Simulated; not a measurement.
**Run report: C2H3OSi (charge −1), single-point calculation**

System: C2H3OSi, charge −1.
Method: RKS PBE-D4/def2-TZVPPD.

The geometry comes from this level: PBE0-D4/def2-TZVPD.

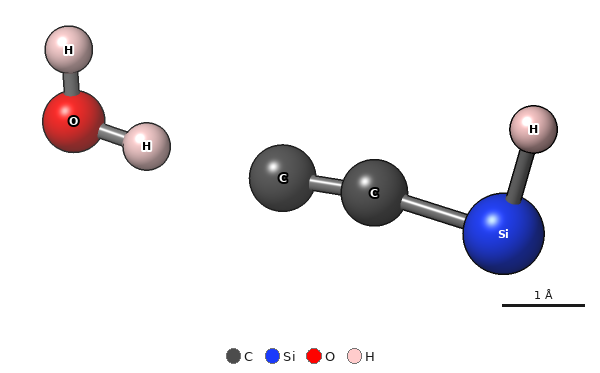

Fig. 1: The structure (ball-and-stick view, seen at a tilt).

### Results in brief

| quantity | value |
| --- | --- |
| outcome | converged |
| total energy | −12038.2539 eV |
| mean-field energy | −12038.1240 eV |
| dispersion energy | −0.1300 eV |
| SCF solution under orbital rotations | stable |
| hardware | 2 threads of Arm Neoverse V1, 23 GiB of memory available, shared host |
| wall time | 2.8 s (CPU time 5.2 s) |
| peak memory | 0.22 GiB |

### Input
```yaml
crystal:
  periodic: [false, false, false]
  atoms:
    - {symbol: C, position_ang: [-0.179608, -0.260022, -0.215073]}
    - {symbol: C, position_ang: [0.813230, -1.014207, -0.091458]}
    - {symbol: Si, position_ang: [2.077566, -2.260819, -0.072738]}
    - {symbol: O, position_ang: [-2.287062, 1.668588, -0.318926]}
    - {symbol: H, position_ang: [-1.586808, 0.948363, -0.322809]}
    - {symbol: H, position_ang: [-1.875268, 2.351296, 0.214439]}
    - {symbol: H, position_ang: [3.119913, -1.520595, 0.798027]}
basis:
  gaussian: {orbitals: "def2-TZVPPD.json"}
total_charge: -1
hamiltonian: {xc: pbe, dispersion: d4}
```

Run as:
```bash
dft run in.yaml --threads 2 --pin off --events-out ev --progress --plain --max-ram 4352MiB
```

### Log
```
Functional definition: PBE
  name "PBE"
  cite "Perdew, Burke & Ernzerhof, Phys. Rev. Lett. 77, 3865 (1996) doi:10.1103/PhysRevLett.77.3865"
  parent pbe
  parameter kappa = 0.804
  parameter beta = 0.06672455060314922
  exchange = pbe_x(kappa = kappa, mu = beta*pi^2/3)
  correlation = pbe_c(beta = beta)
1014 factors; their error is unknown
mean field evaluation 1: about -12031.4709 eV, gradient 5.2e1 eV
mean field evaluation 2: about -11926.6225 eV, gradient 1.5e2 eV
mean field evaluation 4: about -12036.8554 eV, gradient 2.2e1 eV
mean field evaluation 8: about -12038.1454 eV, gradient 2.3e-1 eV
mean field evaluation 16: about -12038.1239 eV, gradient 3.5e-4 eV
mean field -12038.12392074 eV, -442.3928943537 hartree, gradient 5.4e-5 eV, S^2 0.000000; 0 other end points of the search recorded, 0 dependent functions left out
reference -12038.12397453 eV, -442.3928963306 hartree; 19, 19 occupied and 194, 194 virtual orbitals, 1014 factors
Total energy: -12038.25392914 eV, -442.3976720742 hartree
```
